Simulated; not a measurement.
## Run report: C$_{7}$H$_{17}$B, single-point calculation

The run: single-point calculation of C$_{7}$H$_{17}$B. Method and program: RKS PBE0-D4/def2-TZVPP.

The geometry is a transition state. The reaction was set up to form B1–C5 and C2–C6 and to break B1–C2 (atoms counted from 1 in the order of the input); sticks are drawn by distance alone. The geometry comes from this level: PBE0-D4/def2-TZVP.

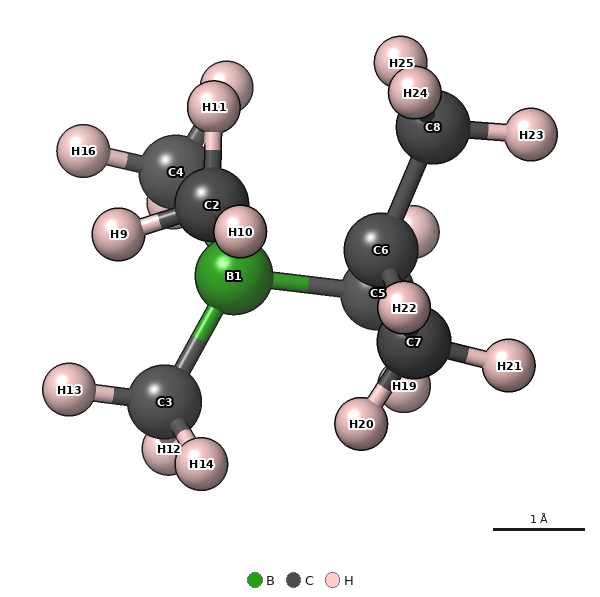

Figure 1. The structure as given in the input (ball-and-stick view, seen at a tilt; atoms are numbered from 1 in the order of the input). Bond lengths as drawn: B–C 1.60 to 1.64 Å, C–C 1.44 to 1.50 Å and C–H 1.09 to 1.10 Å.

## Results in brief

```tsv
quantity	value
outcome	converged
total energy	−8205.0167 eV
mean-field energy	−8204.4536 eV
dispersion energy	−0.5631 eV
SCF solution under orbital rotations	stable
HOMO	−7.14 eV
LUMO	−0.05 eV
hardware	4 CPU threads and a GPU, shared host
wall time	5.5 s (CPU time 6.8 s)
peak memory	1.1 GiB
```

## Input file
```yaml
crystal:
  periodic: [false, false, false]
  atoms:
    - {symbol: B, position_ang: [0.221702, -0.533625, -0.790548]}
    - {symbol: C, position_ang: [1.313038, 0.043230, 0.618075]}
    - {symbol: C, position_ang: [0.810499, 0.216601, -2.078095]}
    - {symbol: C, position_ang: [0.464935, -2.112203, -0.658403]}
    - {symbol: C, position_ang: [-1.336356, -0.134207, -0.496391]}
    - {symbol: C, position_ang: [-0.676489, 0.512883, 0.612077]}
    - {symbol: C, position_ang: [-0.600271, 2.012263, 0.546197]}
    - {symbol: C, position_ang: [-0.941766, -0.043009, 1.981020]}
    - {symbol: H, position_ang: [2.145561, -0.118617, -0.068496]}
    - {symbol: H, position_ang: [1.482783, 1.026384, 1.051622]}
    - {symbol: H, position_ang: [1.357568, -0.714697, 1.395365]}
    - {symbol: H, position_ang: [0.263043, -0.099296, -2.972516]}
    - {symbol: H, position_ang: [1.867266, -0.026078, -2.242551]}
    - {symbol: H, position_ang: [0.740839, 1.308946, -2.040225]}
    - {symbol: H, position_ang: [0.069745, -2.544961, 0.266974]}
    - {symbol: H, position_ang: [1.528114, -2.373308, -0.709754]}
    - {symbol: H, position_ang: [-0.038905, -2.624460, -1.485182]}
    - {symbol: H, position_ang: [-1.970107, -0.979233, -0.246328]}
    - {symbol: H, position_ang: [-1.762516, 0.527647, -1.243808]}
    - {symbol: H, position_ang: [-0.225900, 2.352433, -0.418775]}
    - {symbol: H, position_ang: [-1.617870, 2.398121, 0.661853]}
    - {symbol: H, position_ang: [0.017727, 2.437601, 1.339055]}
    - {symbol: H, position_ang: [-1.955775, 0.259365, 2.262618]}
    - {symbol: H, position_ang: [-0.249301, 0.340911, 2.732176]}
    - {symbol: H, position_ang: [-0.907562, -1.132691, 1.983941]}
basis:
  gaussian: {orbitals: def2-TZVPP}
hamiltonian: {xc: pbe0, dispersion: d4}
output: {orbitals: {seedname: orbitals}}
```

Launched with:
```bash
dft run in.yaml --threads 4 --pin off --events-out ev --progress --plain --max-ram 66560MiB --backend cuda --devices 0, --max-vram 37GiB
```

## What the program printed
```
Functional definition: PBE0
  name "PBE0"
  cite "Adamo & Barone, J. Chem. Phys. 110, 6158 (1999) doi:10.1063/1.478522"
  cite "Perdew, Burke & Ernzerhof, Phys. Rev. Lett. 77, 3865 (1996) doi:10.1103/PhysRevLett.77.3865"
  parent pbe
  parameter a = 0.25
  parameter kappa = 0.804
  parameter beta = 0.06672455060314922
  exchange = (1 - a)*pbe_x(kappa = kappa, mu = beta*pi^2/3) + a*exact_x
  correlation = pbe_c(beta = beta)
2432 factors; their error is unknown
mean field evaluation 1: about -8183.4812 eV, gradient 9.5e1 eV
mean field evaluation 2: about -8170.1411 eV, gradient 1.2e2 eV
mean field evaluation 4: about -8204.4162 eV, gradient 5.5e0 eV
mean field evaluation 8: about -8204.4892 eV, gradient 9.5e-2 eV
mean field evaluation 16: about -8204.4536 eV, gradient 4.1e-4 eV
mean field -8204.45357399 eV, -301.5081076658 hartree, gradient 8.2e-5 eV, S^2 0.000000; 0 other end points of the search recorded, 0 dependent functions left out
reference -8204.45361677 eV, -301.5081092378 hartree; 32, 32 occupied and 454, 454 virtual orbitals, 2432 factors
Total energy: -8205.01668767 eV, -301.5288017117 hartree
```

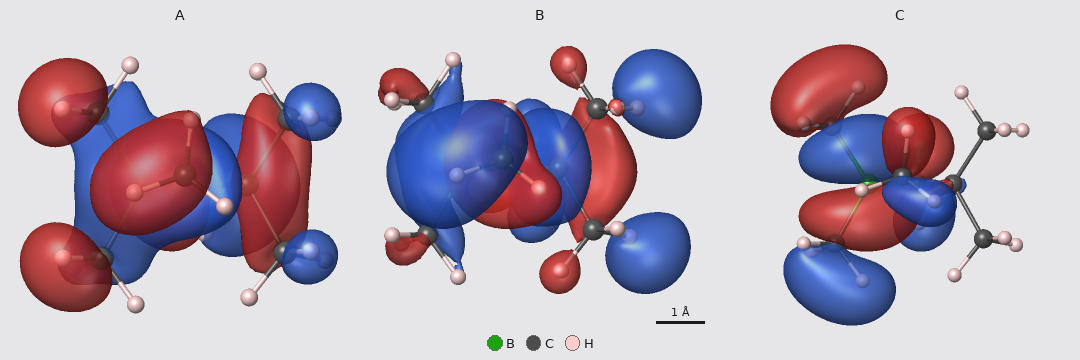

Figure 2. Three frontier orbitals at ±0.06 Å⁻³ᐟ² (blue and red are the two phases). C is the HOMO−1 (−7.91 eV). Its weight (Hirshfeld) is mainly on C4 (25 %), B1 (20 %) and C3 (20 %). A is the HOMO (−7.14 eV). It lies mainly on C5 (30 %), B1 (15 %) and C2 (10 %). B is the LUMO (−0.05 eV). It lies mainly on C6 (30 %) and C2 (15 %). The HOMO–LUMO gap is 7.09 eV between the orbital energies.

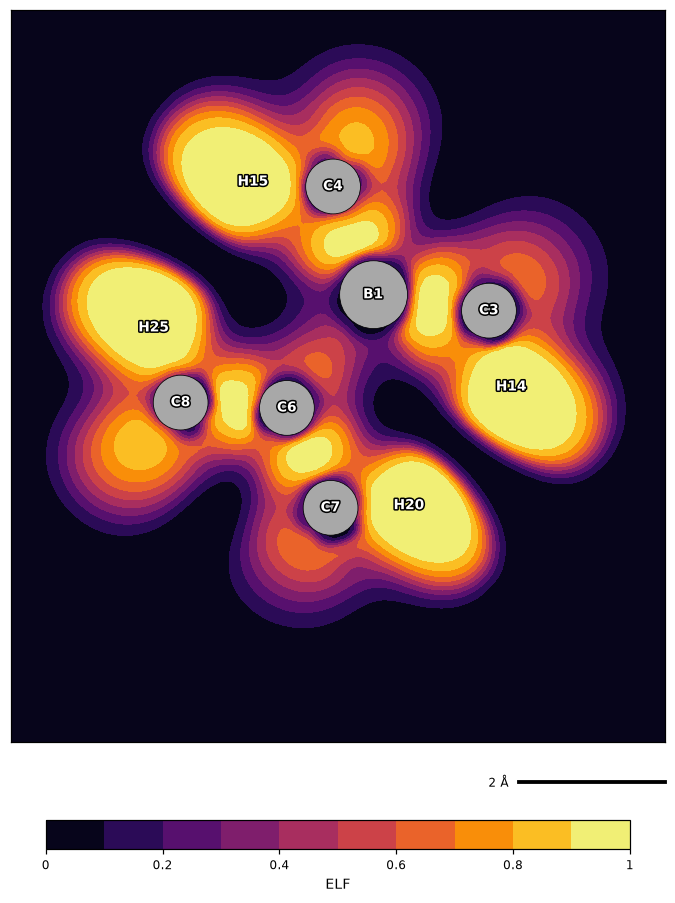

Figure 3. Electron localisation function on the plane of atoms B1, C3 and H14. Grey discs, where drawn, cover atomic cores. The section cuts through B, C and H sites. C–C (1.50 Å): the ELF peaks at about 0.95 between the atoms (localised, shared-pair bonding).

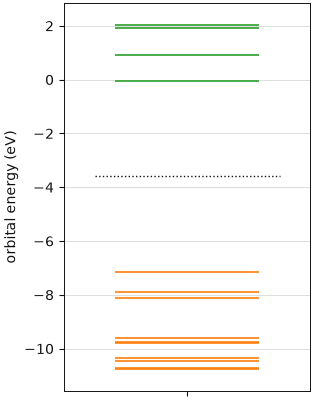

Figure 4. Orbital energies near the frontier; the dotted line parts filled from empty levels, and levels within 0.02 eV of each other stand side by side. Highest filled −7.14 eV, lowest empty −0.05 eV, 7.09 eV apart.

Hardware used: one NVIDIA H100 GPU, with 4 threads of AMD EPYC 7R13. The machine and GPU were shared, and the program was a development build.
